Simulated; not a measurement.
**Magnetic state of GdCuSi from several starts**

Wanted: the moments of GdCuSi and the energy of each order that was tried.

Method: PBEsol with U = 6 eV on Gd f; plane-wave spin-polarised DFT, collinear, default PAW files, self-consistent single point.

### Step 1. The structure

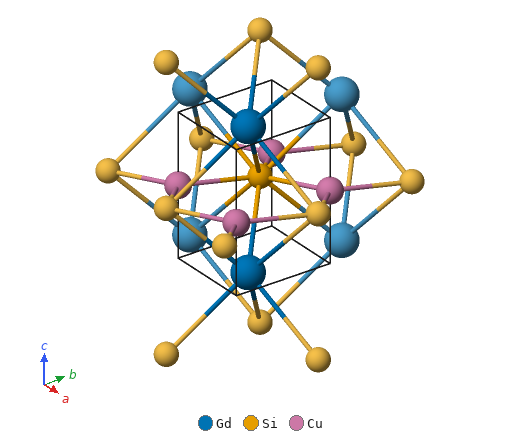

The cell as given, slightly off an axis (gadolinium blue, silicon orange, copper pink). Some periodic images of atoms are drawn too.

### Step 2. Run 1 (ferro +)

The density is converged from the given moments; the state reached depends on that start.

All moments start parallel, the simplest order.

Input file input.yaml:

```yaml
crystal:
  lattice:
    - [4.0846135768, 0.0, 0.0]
    - [-2.0423067884, 3.5373791222, 0.0]
    - [0.0, 0.0, 4.033322]
  atoms:
    - { symbol: Gd, position: [0.66666667, 0.33333333, 0.0], spin: 7.0 }
    - { symbol: Si, position: [0.33333333, 0.66666667, 0.5] }
    - { symbol: Cu, position: [0.0, 0.0, 0.5] }
magnetization:
  spin_polarized: true
kpoints:
  mp_grid: { grid: [12, 12, 10] }
hamiltonian:
  xc: pbesol
  hubbard:
    sites: [{ species: Gd, l: f, u_eff: 6.0 }]
    projectors: ortho-atomic
scf:
  occupations: { method: fermi_dirac, width: 0.1 }
  lower_state_search: "off"
checkpoint:
  write: ground.run
  compress: false
  write_wavefunctions: false
  write_every: 100000
```

Started as:

```
$ dft run input.yaml --threads 4 --pin off --max-ram 8192MiB --backend cpu --events-out ev --progress --plain --runs-dir out
```

Numbers of over 12 decimals in the logs are rounded to 6 here.

The program printed:

```text
Engine: dft, aarch64-unknown-linux-gnu
Pseudopotentials: kind: paw
Pseudopotential: Gd, paw, valence charge 18, recommended cutoff 420 eV (normal), Gd.paw
Pseudopotential: Si, paw, valence charge 4, recommended cutoff 420 eV (normal), Si.paw
Pseudopotential: Cu, paw, valence charge 19, recommended cutoff 420 eV (normal), Cu.paw
Functional definition: PBEsol
  exchange = pbesol_x
  correlation = pbesol_c
Crystal: 3 atoms, lattice volume = 58.277 Å³
Basis set: ecut = 420 eV, 1165 PW (Γ)
Bands: 29, of which v1, the nominal top of the filled ones, is band 21 counted from 1 (20 counted from 0)
Symmetry: 12 space group operations
Space group: P-6m2 (ITA 187), of the structure as read, at distance tolerance 3.9e-5 Å
Magnetic group: BNS 187.209 (UNI 1439), of the structure as read, at distance tolerance 3.9e-5 Å
k-points: 114 of 1440 (time reversal used)
Non-local potential: Gd, projectors of the file, l = 0: 3, l = 1: 2, l = 2: 2, l = 3: 3
Non-local potential: Si, projectors of the file, l = 0: 2, l = 1: 2, l = 2: 2
Non-local potential: Cu, projectors of the file, l = 0: 3, l = 1: 2, l = 2: 3, l = 3: 1
PAW form: soft (Blöchl's): semilocal exchange-correlation on the pseudo side does not see the compensation charge
PAW frozen core: Gd, regenerated for the run's functional, and the local potential with it (the file was generated under x = pbe(κ = 0.804, μ = 0.219515), c = pbe(β = 0.066725))
PAW frozen core: Si, regenerated for the run's functional, and the local potential with it (the file was generated under x = pbe(κ = 0.804, μ = 0.219515), c = pbe(β = 0.066725))
PAW frozen core: Cu, regenerated for the run's functional, and the local potential with it (the file was generated under x = pbe(κ = 0.804, μ = 0.219515), c = pbe(β = 0.066725))
PAW one-centre angular grid: Gd, 590 points (default); XC on 64 Gauss nodes
PAW one-centre angular grid: Si, 110 points (default); XC on 64 Gauss nodes
PAW one-centre angular grid: Cu, 590 points (default); XC on 64 Gauss nodes
Initial density: superposition of atomic densities (chi_scale 0.1, normalization cell, long waves kept (reshape's long-wave potential 0.00 eV rms))
Starting moments: Σ|m| = 7 μB on 1 of 3 sites
Initial wavefunctions: pseudopotential atomic-orbital guess
Functional: x = pbesol(κ = 0.804, μ = 0.123457), c = pbesol(β = 0.046)
SCF iter   1: F=—  HF=-16449.184490 eV  |F-HF|=—  |Δ(HF+E_count)|=         —  Δρ=4.04e-1 (↑3.78e-1 ↓4.04e-1)  dr2=2.16e2  dr2_m=2.08e1  M=7.936 μB ∫|m|=7.981 μB  β_m=1.00  ethr=3.10e-3  ⟨swp⟩=5.4  Hψ=26674  notcnv=0
preconditioner: auto → Kerker (q_TF=auto, 2.573 Å⁻¹)  [metal: Δε(μ)=0.000 eV  Ē_g=9.927 eV  σ=0.100 eV  W_gap=0.00  n_scr=20 (ndim 8)  ℏωp=27.1 eV  f_vac=0.000  D(μ)=5.79/eV (n_scr^D=70)]
spin=Collinear: Kerker preconditioning applied to the charge; magnetization (m = ρ↑ − ρ↓) channel mixes plain (no charge-response kernel on spin).
SCF iter   2: F=—  HF=-16445.964307 eV  |F-HF|=—  |Δ(HF+E_count)|=    3.22e0  Δρ=1.60e-1 (↑1.46e-1 ↓1.60e-1)  dr2=2.86e1  dr2_m=1.86e-1  M=7.301 μB ∫|m|=7.390 μB  β_m=0.30  ethr=3.10e-3  ⟨swp⟩=3.8  Hψ=23104  notcnv=0
SCF iter   3: F=—  HF=-16437.772981 eV  |F-HF|=—  |Δ(HF+E_count)|=    8.19e0  Δρ=6.28e-2 (↑5.16e-2 ↓6.28e-2)  dr2=4.26e0  dr2_m=9.30e-2  M=7.353 μB ∫|m|=7.426 μB  β_m=0.30  ethr=3.10e-3  ⟨swp⟩=3.1  Hψ=18296  notcnv=0  defer=248
SCF iter   4: F=—  HF=-16438.729923 eV  |F-HF|=—  |Δ(HF+E_count)|=   9.57e-1  Δρ=2.59e-2 (↑2.59e-2 ↓2.41e-2)  dr2=9.68e-1  dr2_m=4.53e-2  M=7.375 μB ∫|m|=7.449 μB  β_m=1.00  ethr=3.10e-3  ⟨swp⟩=3.0  Hψ=16690  notcnv=0  defer=263
SCF iter   5: F=—  HF=-16440.183160 eV  |F-HF|=—  |Δ(HF+E_count)|=    1.45e0  Δρ=5.46e-2 (↑5.46e-2 ↓5.40e-2)  dr2=4.51e0  dr2_m=1.52e-3  M=7.416 μB ∫|m|=7.471 μB  β_m=1.00  ethr=2.36e-3  ⟨swp⟩=2.6  Hψ=15057  notcnv=0  defer=257
SCF iter   6: F=—  HF=-16439.715938 eV  |F-HF|=—  |Δ(HF+E_count)|=   4.67e-1  Δρ=1.48e-2 (↑1.44e-2 ↓1.48e-2)  dr2=4.02e-1  dr2_m=2.53e-4  M=7.421 μB ∫|m|=7.478 μB  β_m=1.00  ethr=2.36e-3  ⟨swp⟩=2.2  Hψ=14624  notcnv=0  defer=256
SCF iter   7: F=—  HF=-16439.867666 eV  |F-HF|=—  |Δ(HF+E_count)|=   1.52e-1  Δρ=7.79e-3 (↑7.63e-3 ↓7.79e-3)  dr2=1.21e-1  dr2_m=2.30e-4  M=7.430 μB ∫|m|=7.487 μB  β_m=1.00  ethr=9.80e-4  ⟨swp⟩=2.2  Hψ=9940  notcnv=0  defer=247
SCF iter   8: F=—  HF=-16439.944642 eV  |F-HF|=—  |Δ(HF+E_count)|=   7.70e-2  Δρ=2.50e-3 (↑2.50e-3 ↓2.41e-3)  dr2=5.38e-3  dr2_m=8.38e-5  M=7.436 μB ∫|m|=7.496 μB  β_m=1.00  ethr=2.95e-4  ⟨swp⟩=2.1  Hψ=9696  notcnv=0  defer=247
SCF iter   9: F=—  HF=-16440.002441 eV  |F-HF|=—  |Δ(HF+E_count)|=   5.78e-2  Δρ=3.56e-3 (↑3.56e-3 ↓3.48e-3)  dr2=1.80e-2  dr2_m=1.67e-5  M=7.437 μB ∫|m|=7.497 μB  β_m=1.00  ethr=1.31e-5  ⟨swp⟩=2.1  Hψ=11444  notcnv=0  defer=245
SCF iter  10: F=—  HF=-16440.027942 eV  |F-HF|=—  |Δ(HF+E_count)|=   2.55e-2  Δρ=3.02e-3 (↑3.02e-3 ↓2.98e-3)  dr2=1.36e-2  dr2_m=8.71e-6  M=7.435 μB ∫|m|=7.495 μB  β_m=0.30  ethr=1.31e-5  ⟨swp⟩=2.0  Hψ=7385  notcnv=0  defer=245
Mixer restart at iter 10: flushing history
spin-set hold released at iteration 10 (site moments contracting): the magnetisation degrees of freedom join the quasi-Newton model from the next iteration; the mixer history was flushed
SCF iter  11: F=—  HF=-16440.039296 eV  |F-HF|=—  |Δ(HF+E_count)|=   1.14e-2  Δρ=1.31e-3 (↑1.31e-3 ↓1.29e-3)  dr2=2.88e-3  dr2_m=7.68e-6  M=7.434 μB ∫|m|=7.495 μB  β_m=0.62  ethr=1.31e-5  ⟨swp⟩=2.0  Hψ=7605  notcnv=0  defer=245
SCF iter  12: F=—  HF=-16440.055297 eV  |F-HF|=—  |Δ(HF+E_count)|=   1.60e-2  Δρ=4.58e-3 (↑4.58e-3 ↓4.49e-3)  dr2=3.11e-2  dr2_m=1.92e-5  M=7.431 μB ∫|m|=7.492 μB  β_m=0.44  ethr=7.02e-6  ⟨swp⟩=2.0  Hψ=12531  notcnv=0  defer=245
SCF iter  13: F=—  HF=-16440.049570 eV  |F-HF|=—  |Δ(HF+E_count)|=   5.73e-3  Δρ=2.68e-4 (↑2.68e-4 ↓2.26e-4)  dr2=2.04e-5  dr2_m=1.74e-5  M=7.432 μB ∫|m|=7.492 μB  β_m=0.66  ethr=7.02e-6  ⟨swp⟩=2.0  Hψ=11454  notcnv=0  defer=245
SCF iter  14: F=—  HF=-16440.049672 eV  |F-HF|=—  |Δ(HF+E_count)|=   1.02e-4  Δρ=2.41e-4 (↑2.41e-4 ↓2.29e-4)  dr2=6.11e-5  dr2_m=2.00e-6  M=7.432 μB ∫|m|=7.492 μB  β_m=0.83  ethr=4.98e-8  ⟨swp⟩=2.0  Hψ=13192  notcnv=0  defer=245
SCF iter  15: F=—  HF=-16440.049711 eV  |F-HF|=—  |Δ(HF+E_count)|=   3.96e-5  Δρ=2.49e-4 (↑2.49e-4 ↓2.44e-4)  dr2=9.87e-5  dr2_m=4.73e-8  M=7.432 μB ∫|m|=7.492 μB  β_m=0.88  ethr=4.98e-8  ⟨swp⟩=2.0  Hψ=10938  notcnv=0  defer=245
SCF iter  16: F=—  HF=-16440.049696 eV  |F-HF|=—  |Δ(HF+E_count)|=   1.50e-5  Δρ=7.69e-6 (↑6.57e-6 ↓7.69e-6)  dr2=8.71e-8  dr2_m=1.99e-9  M=7.432 μB ∫|m|=7.492 μB  β_m=0.86  ethr=2.44e-10  ⟨swp⟩=7.3  Hψ=34111  notcnv=0
SCF iter  17: F=—  HF=-16440.049696 eV  |F-HF|=—  |Δ(HF+E_count)|=   3.06e-8  Δρ=8.38e-6 (↑8.38e-6 ↓5.81e-6)  dr2=8.19e-8  dr2_m=3.79e-9  M=7.432 μB ∫|m|=7.492 μB  β_m=0.77  ethr=2.12e-10  ⟨swp⟩=2.9  Hψ=13979  notcnv=0
SCF iter  18: F=-16440.049696 eV  HF=-16440.049696 eV  |F-HF|=6.39e-9  |Δ(HF+E_count)|=   2.38e-8  Δρ=1.59e-6 (↑1.59e-6 ↓1.54e-6)  dr2=9.23e-9  dr2_m=1.39e-10  M=7.432 μB ∫|m|=7.492 μB  ethr=2.00e-10  ⟨swp⟩=2.7  Hψ=13157  notcnv=0
SCF 1 converged in 18 iterations: F = -16440.049696 eV  dr2 = 9.23e-9
  greatest PAW one-centre occupation: 1.000 electrons in one spin orbital (limit 2), on the Cu atom at site 2 (counted from 0), in its partial waves of l = 0
SCF converged after 18 iterations
Magnetization: 7.4324 μB (24.2162 up, 16.7838 down)
Absolute magnetization: 7.4945 μB (∫|ρ↑−ρ↓|, with the PAW one-centre terms)
Spin contamination: 0.0286 ħ² per cell (⟨S²⟩ above its minimum at these occupations)
Per-site moments (μB) at R_I (Å): [(7.149689, 1.279965), (-0.019694, 0.972779), (0.00660504, 0.972779)]
Free energy (F): -16440.049696 eV
Harris-Foulkes:  -16440.049696 eV  (|F-HF|=6.39e-9)
Internal energy: -16439.988972 eV  (E = F + TS)
E sigma→0 (E₀):  -16440.019334 eV
Entropy (-TS):   -0.060724 eV (-20.241 meV/atom)
Fermi energy:    12.412480 eV
--- Per-component energies (eV) ---
  E_band       = -468.001985
  E_kinetic    = 745.788579
  E_local      = -7333.544632  (includes V_loc(G=0)·N_el)
  E_nonlocal   = 699.328248
  E_hartree    = 3203.187152
  E_xc         = -377.530982
  E_vxc        = -417.417434  (∫ρ·V_xc dr)
  E_hubbard    = 0.088310  (on-site DFT+U / exact-exchange correction)
  E_vhub       = -20.870602  (the Hubbard potential's part of the band-sum identity)
  E_paw        = -8465.871903  (= ΣΔE_a)
  E_vpaw       = -547.663884  (= ΣTr[D̂ρ^β])
  E_aug_tail   = 0.000286  (compensation charges beyond the density's cutoff)
  E_ewald      = -4912.332964
  E_core_change = 0.898934  (= ΣΔE_core)
  E_smearing   = -0.060724  (= −TS)
  E_closure    = 0.000000  (closes the sum)
  Σ components = -16440.049696   (vs F -16440.049696, Δ=0.00e0)
Occupation matrices written to <dir>
```

Elapsed: 17 s, on 4 threads of Arm Neoverse V2, shared host; peak memory 0.7 GiB; 63 s of CPU time.

In the SCF lines HF is the Harris–Foulkes energy and dr2 the Hartree energy of the density residual, in eV; the loop may stop once dr2 is under the threshold and the program's other checks hold. Hψ counts applications of the Hamiltonian.

Site moment by atom:

```csv
atom,site moment (μB)
Gd1,7.15
Si2,-0.02
Cu3,0.01
```

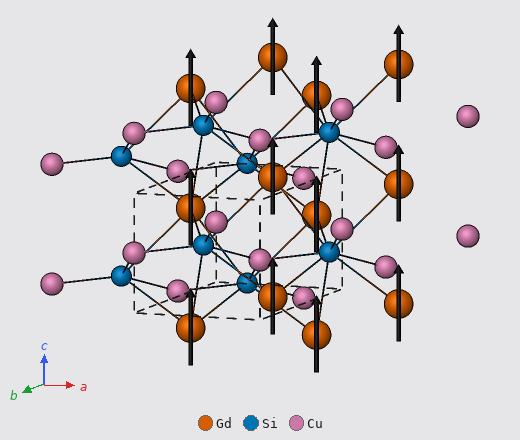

Site moment as arrows, the longest 7.15 μB. Up and down stand for the sign. Arrows give size and sign along the axis of quantisation, drawn up and down the page. Bonds to atoms that aren't drawn are left out. 2×2×2 cells are drawn. Some periodic images of atoms are drawn too.

The run ends ferromagnetic, with moments up to 7.15 μB.

### Step 3. Run 2 (antiferro q=(0,0,1/2) +−)

Wavevectors q are in fractions of the reciprocal vectors of the first cell as typed.

Now an order with opposed moments, at the same cutoff and smearing.

This order needs a doubled cell of 6 atoms.

input.yaml, the sections that differ from step 2:

```yaml
crystal:
  lattice:
    - [4.0846135768, 0.0, 0.0]
    - [-2.0423067884, 3.5373791222, 0.0]
    - [0.0, 0.0, 8.066644]
  atoms:
    - { symbol: Gd, position: [0.66666667, 0.33333333, 0.0], spin: 7.0 }
    - { symbol: Gd, position: [0.66666667, 0.33333333, 0.5], spin: -7.0 }
    - { symbol: Si, position: [0.33333333, 0.66666667, 0.25] }
    - { symbol: Si, position: [0.33333333, 0.66666667, 0.75] }
    - { symbol: Cu, position: [0.0, 0.0, 0.25] }
    - { symbol: Cu, position: [0.0, 0.0, 0.75] }
kpoints:
  mp_grid: { grid: [12, 12, 5] }
output:
  write_density: true
  write_potential: true
  elf: true
  volumetric_format: npy
# magnetization, hamiltonian, scf, checkpoint: as in step 2
```

The program printed:

```text
[...]
Crystal: 6 atoms, lattice volume = 116.554 Å³
Basis set: ecut = 420 eV, 2283 PW (Γ)
Bands: 58, of which v1, the nominal top of the filled ones, is band 41 counted from 1 (40 counted from 0)
Symmetry: 12 space group operations
[...]
k-points: 57 of 720 (time reversal used)
[...]
Starting moments: Σ|m| = 14 μB on 2 of 6 sites
Starting magnetic order: antiferromagnet; a translation exchanges its spin sublattices: spin-degenerate at every k-point
[...]
SCF iter   1: F=—  HF=-32898.501554 eV  |F-HF|=—  |Δ(HF+E_count)|=         —  Δρ=3.93e-1 (↑3.93e-1 ↓3.93e-1)  dr2=4.37e2  dr2_m=4.14e1  M=0.000 μB ∫|m|=15.932 μB  β_m=1.00  ethr=3.10e-3  ⟨swp⟩=6.1  Hψ=12585  notcnv=0
[...]
SCF iter  15: F=-32880.057523 eV  HF=-32880.057523 eV  |F-HF|=2.98e-9  |Δ(HF+E_count)|=   1.78e-8  Δρ=1.35e-6 (↑1.35e-6 ↓1.35e-6)  dr2=9.96e-9  dr2_m=2.13e-10  M=0.000 μB ∫|m|=14.556 μB  ethr=1.22e-10  ⟨swp⟩=10.9  Hψ=14015  notcnv=0
SCF 1 converged in 15 iterations: F = -32880.057523 eV  dr2 = 9.96e-9
[...]
SCF converged after 15 iterations
Magnetization: 0.0000 μB (41.0000 up, 41.0000 down)
Absolute magnetization: 14.5756 μB (∫|ρ↑−ρ↓|, with the PAW one-centre terms)
[...]
Per-site moments (μB) at R_I (Å): [(7.095580, 1.279965), (-7.095580, 1.279965), (-1.7973744904954962e-16, 0.972779), (-1.3640112231608684e-16, 0.972779), (-6.764635805156851e-16, 0.972779), (3.8650882524927877e-16, 0.972779)]
Free energy (F): -32880.057523 eV
[...]
Internal energy: -32879.920906 eV  (E = F + TS)
E sigma→0 (E₀):  -32879.989215 eV
Entropy (-TS):   -0.136617 eV (-22.769 meV/atom)
Fermi energy:    12.404151 eV
[...]
--- Band table (eV; the first three rows and the last of 114) ---
  k-point 0 ↑: bands = [... 37 lower, 12.2912, 12.6189, 12.6979, 13.8654, 13.8654, 14.2586, 14.2586, 14.4956, ... 13 higher]
  k-point 1 ↑: bands = [... 37 lower, 12.3720, 12.3720, 13.3440, 13.6657, 13.6657, 13.9744, 13.9744, 15.0854, ... 13 higher]
  k-point 2 ↑: bands = [... 37 lower, 12.5900, 12.5900, 13.1456, 13.1456, 13.9587, 14.1974, 14.1974, 14.9115, ... 13 higher]
  k-point 56 ↓: bands = [... 37 lower, 9.6162, 9.9275, 11.5523, 12.0318, 12.6018, 12.9085, 15.5005, 15.6412, ... 13 higher]
Occupation matrices written to <dir>
```

Wall time 17 s (4 threads); peak memory 0.87 GiB.

Site moment by atom:

```csv
atom,site moment (μB)
Gd1,7.10
Gd2,-7.10
Si3,0.00
Si4,0.00
Cu5,0.00
Cu6,0.00
```

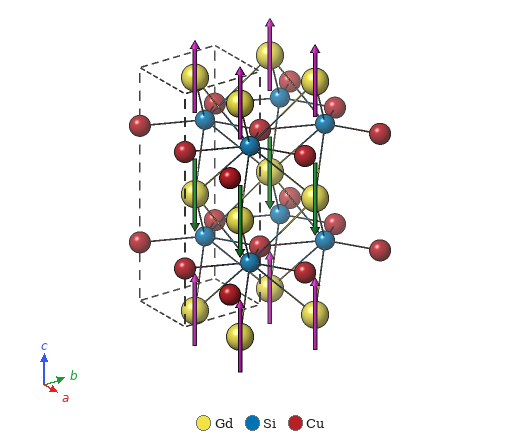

Site moment as arrows, the longest 7.10 μB. Up and down stand for the sign. Arrows give size and sign along the axis of quantisation, drawn up and down the page. The two directions have two colours. Bonds to atoms that aren't drawn are left out. 2×2×1 cells are drawn. Some periodic images of atoms are drawn too.

The run ends antiferromagnetic, with moments up to 7.10 μB, 6.98 meV an atom above the first run in free energy.

(Part 1 of 2 ends here.)

[Logs and program files are shortened in this print: banners, set-up blocks, solver, clock and traceback lines can be left out without a mark of their own.]

[Logs are printed without paths, hosts, clocks, repeated set-up lines and the standing remarks that a program may print on its own settings, such as how far it seeks lower states.]

[Hosts, paths, dates, database ids (printed as entryN), source tags and the programs' standing remarks are cut or masked in the printed files.]

[Where a cell is said to come from a database of computed structures, the database is the Materials Project.]
